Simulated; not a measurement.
# CdTe: 7 runs along one coordinate

System: CdTe (Cm, 8 atoms in the cell).
Method: DFT LDA, scalar-relativistic, plane waves, PAW, PAW set soft_1, no spin polarisation.

The 7 runs differ only in the geometry, by a shift of atoms along one path in a fixed cell. The shift s is measured from run 4: Te5 moves along the Cartesian direction (0.00, 1.00, 0.00). The structure derives from an entry of the Crystallography Open Database.

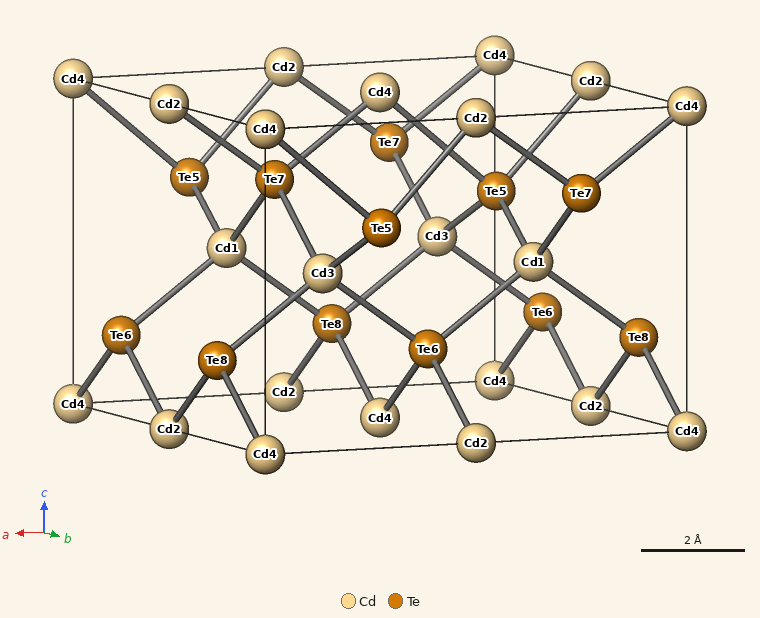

Figure 1. The structure of run 4 (ball-and-stick view of the cell 2 times as large as that of the calculation, set on its symmetry axes, seen at an oblique angle; atoms are numbered from 1 in the order of the input).

## Input of run 4
```yaml
crystal:
  lattice:
    - [6.41, 0.0, 0.0]
    - [0.0, -6.41, 0.0]
    - [0.0, 0.0, -6.41]
  atoms:
    - { symbol: Cd, position: [0.0, 0.5, 0.5] }
    - { symbol: Cd, position: [0.5, 0.0, 0.5] }
    - { symbol: Cd, position: [0.5, 0.5, 0.0] }
    - { symbol: Cd, position: [0.0, 0.0, 0.0] }
    - { symbol: Te, position: [0.7241867415, 0.6769890796, 0.7241867415] }
    - { symbol: Te, position: [0.25, 0.25, 0.75] }
    - { symbol: Te, position: [0.25, 0.75, 0.25] }
    - { symbol: Te, position: [0.75, 0.25, 0.25] }
basis:
  ecutwfc: 420
kpoints:
  mp_grid: { grid: [4, 4, 4] }
hamiltonian:
  xc: lda
  pseudopotentials: { kind: paw, paw: { folder: soft_1 } }
scf:
  occupations: { method: gaussian, width: 0.05 }
output:
  forces: true
  stress: true
  eigenvalues: true
```

Command:
```bash
dft run input.yaml --threads 4 --pin off --max-ram 8192MiB --backend cpu --events-out ev --progress --plain --runs-dir out
```

Lattice vectors (Å) and fractional positions of run 4:
```
   6.410000    0.000000    0.000000
   0.000000   -6.410000    0.000000
   0.000000    0.000000   -6.410000
Cd  0.000000  0.500000  0.500000
Cd  0.500000  0.000000  0.500000
Cd  0.500000  0.500000  0.000000
Cd  0.000000  0.000000  0.000000
Te  0.724187  0.676989  0.724187
Te  0.250000  0.250000  0.750000
Te  0.250000  0.750000  0.250000
Te  0.750000  0.250000  0.250000
```

Run 3 differs from it as follows:
```diff
-    - { symbol: Te, position: [0.7241867415, 0.6769890796, 0.7241867415] }
+    - { symbol: Te, position: [0.7241867415, 0.7134945398, 0.7241867415] }
```

## Results, with one run withheld

| run | shift s of Te5 (Å) | free energy per atom, from the lowest run given (meV) | pressure (GPa) | gap on the mesh (eV) | force along the path (eV/Å) |
| --- | --- | --- | --- | --- | --- |
| 1 | −0.9360 | 90.96 | 1.77 | 0.52 | 3.938 |
| 2 | −0.7020 | 0.00 | 0.73 | 0.57 | 2.248 |
| 3 | −0.2340 | ? | ? | ? | ? |
| 4 | 0.0000 | 28.92 | 1.03 | 0.52 | −2.680 |
| 5 | 0.2340 | 124.34 | 2.10 | 0.52 | −3.762 |
| 6 | 0.4680 | 243.02 | 3.41 | 0.47 | −4.235 |
| 7 | 0.7020 | 364.55 | 4.73 | 0.36 | −3.945 |

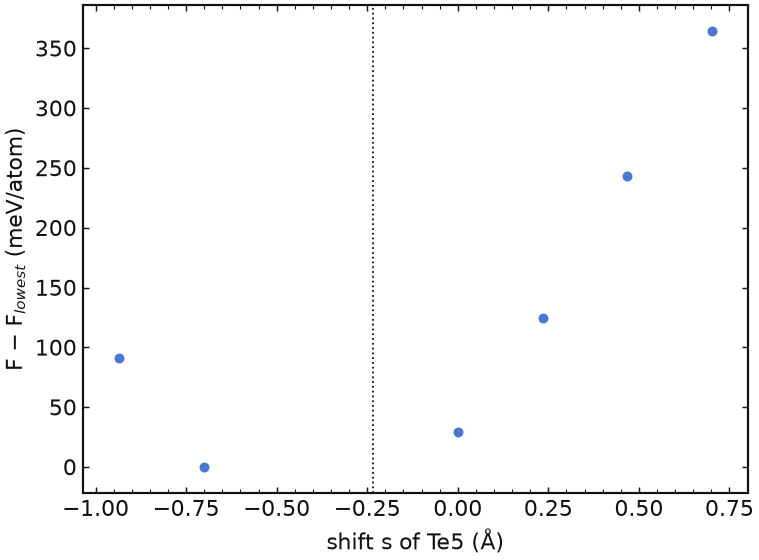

Figure 2. Free energy per atom of the runs given; the dotted line marks run 3.

Estimate the energy of run 3 from the others.

A cubic polynomial in the coordinate, fitted to the 6 runs given, misses them by at most 4.90 meV per atom. With x = s + 0.0390, it reads F = 21.36 + 298.6 x + 314.77 x² − 119.22 x³ (meV per atom). At run 3 it gives −24.01 meV per atom, and the run itself gives −28.68. The slope of the fit gives a force −dF/ds of −1.298 eV/Å along the path (summed over the atoms that move), and the printed forces give −1.210 eV/Å. The fit has its minimum at s = −0.4275 Å. So low a polynomial doesn't follow these energies more closely. The gap on the mesh lies between 0.36 eV (run 7) and 0.57 eV (run 2); run 3 has 0.54 eV. These are gaps of this functional on this mesh, which can miss the band edges; they aren't the measured gap.

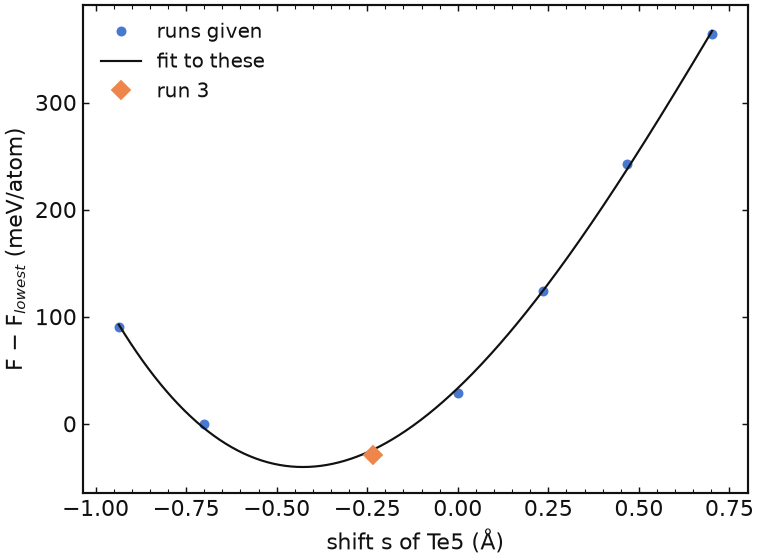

Figure 3. The fit and the withheld run.

## Output, shortened to warnings, some set-up lines, iterations and results (run 3)
```
Warning: [file] the record states the generating functional pbe (its physics header spells it `PBE`), which answers neither for hamiltonian.xc's functional nor for the lda family's — results may be inconsistent (PPs are generated against a specific XC)
Warning: [file] the record states the generating functional pbe (its physics header spells it `PBE`), which answers neither for hamiltonian.xc's functional nor for the lda family's — results may be inconsistent (PPs are generated against a specific XC)
Basis set: ecut = 420 eV, 5137 PW (Γ)
Symmetry: 2 space group operations
k-points: 24 of 64 (time reversal used)
Initial density: superposition of atomic densities (chi_scale 0.1, normalization cell, long waves kept (reshape's long-wave potential 0.00 eV rms))
[...]
SCF iter   1: F=—  HF=-59783.690967 eV  |F-HF|=—  |Δ(HF+E_count)|=         —  Δρ=1.88e-2  dr2=6.95e-1  ethr=3.10e-3  ⟨swp⟩=7.4  Hψ=8428  notcnv=0  defer=34
SCF iter   2: F=—  HF=-59783.519632 eV  |F-HF|=—  |Δ(HF+E_count)|=   1.71e-1  Δρ=9.53e-3  dr2=1.96e-1  ethr=4.83e-4  ⟨swp⟩=3.1  Hψ=3977  notcnv=0  defer=231
SCF iter   3: F=—  HF=-59783.498928 eV  |F-HF|=—  |Δ(HF+E_count)|=   2.07e-2  Δρ=3.25e-3  dr2=2.38e-2  ethr=1.36e-4  ⟨swp⟩=3.0  Hψ=3554  notcnv=0  defer=135
SCF iter   4: F=—  HF=-59783.493712 eV  |F-HF|=—  |Δ(HF+E_count)|=   5.22e-3  Δρ=6.54e-4  dr2=1.48e-3  ethr=1.65e-5  ⟨swp⟩=2.0  Hψ=3356  notcnv=0  defer=135
SCF iter   5: F=—  HF=-59783.493778 eV  |F-HF|=—  |Δ(HF+E_count)|=   6.66e-5  Δρ=2.42e-4  dr2=2.47e-4  ethr=1.03e-6  ⟨swp⟩=2.4  Hψ=3540  notcnv=0  defer=135
SCF iter   6: F=—  HF=-59783.493878 eV  |F-HF|=—  |Δ(HF+E_count)|=   9.96e-5  Δρ=5.58e-5  dr2=8.26e-6  ethr=1.72e-7  ⟨swp⟩=2.2  Hψ=2277  notcnv=0  defer=135
SCF iter   7: F=—  HF=-59783.493823 eV  |F-HF|=—  |Δ(HF+E_count)|=   5.48e-5  Δρ=3.42e-5  dr2=2.40e-6  ethr=5.73e-9  ⟨swp⟩=2.0  Hψ=3513  notcnv=0  defer=135
SCF iter   8: F=—  HF=-59783.493823 eV  |F-HF|=—  |Δ(HF+E_count)|=   6.05e-7  Δρ=6.20e-6  dr2=1.03e-7  ethr=1.67e-9  ⟨swp⟩=2.0  Hψ=3513  notcnv=0  defer=135
SCF iter   9: F=-59783.493823 eV  HF=-59783.493823 eV  |F-HF|=3.36e-9  |Δ(HF+E_count)|=   3.65e-8  Δρ=1.19e-6  dr2=5.34e-9  ethr=6.94e-11  ⟨swp⟩=11.5  Hψ=8467  notcnv=0
SCF 1 converged in 9 iterations: F = -59783.493823 eV  dr2 = 5.34e-9
SCF converged after 9 iterations
Free energy (F): -59783.493823 eV
Harris-Foulkes:  -59783.493823 eV  (|F-HF|=3.36e-9)
Internal energy: -59783.493823 eV  (E = F + TS)
E sigma→0 (E₀):  -59783.493823 eV
Fermi energy:    7.941779 eV
--- Per-component energies (eV) ---
  E_band       = -3147.501911
  E_kinetic    = 2461.511735
  E_local      = -23037.079625  (includes V_loc(G=0)·N_el)
  E_nonlocal   = 796.635479
  E_hartree    = 10832.188171
  E_xc         = -1110.895025
  E_vxc        = -1195.365482  (∫ρ·V_xc dr)
  E_paw        = -33933.279936  (= ΣΔE_a)
  E_vpaw       = -3837.581596  (= ΣTr[D̂ρ^β])
  E_aug_tail   = 0.001465  (compensation charges beyond the density's cutoff)
  E_ewald      = -15798.356933
  E_core_change = 5.780846  (= ΣΔE_core)
  E_smearing   = -0.000000  (= −TS)
  E_closure    = 0.000000  (closes the sum)
  Σ components = -59783.493823   (vs F -59783.493823, Δ=0.00e0)
--- Forces (eV/Å), atoms counted from 1 ---
  atom   1  Cd     0.39926246     0.28209785     0.29120982
  atom   2  Cd    -0.06511208    -0.12078564     0.06511208
  atom   3  Cd    -0.29120982     0.28209785    -0.39926246
  atom   4  Cd    -0.31483058     0.32227345     0.31483058
  atom   5  Te     0.58280402    -1.20992341    -0.58280402
  atom   6  Te    -0.14390286     0.20252820     0.02662731
  atom   7  Te    -0.14038157     0.03918199     0.14038157
  atom   8  Te    -0.02662731     0.20252820     0.14390286
  max |Σ_I F_I| component: 2.27e-6 eV/Å
--- Stress (GPa, compression-positive) ---
        0.428649       0.341001       0.724859
        0.341001       0.252751      -0.341001
        0.724859      -0.341001       0.428649
  P = ⅓ Tr σ = 0.3700 GPa (3.700 kbar)
```

Warnings of the run: the PAW datasets were made with another functional.

Timing: 7 timed runs behind this (LDA single point; inputs of 8 atoms) took 7 to 8.5 s of wall time each (median 7.2 s), on 4 threads of Intel Xeon Platinum 8488C (Sapphire Rapids). The hosts were shared, and the program was a development build.
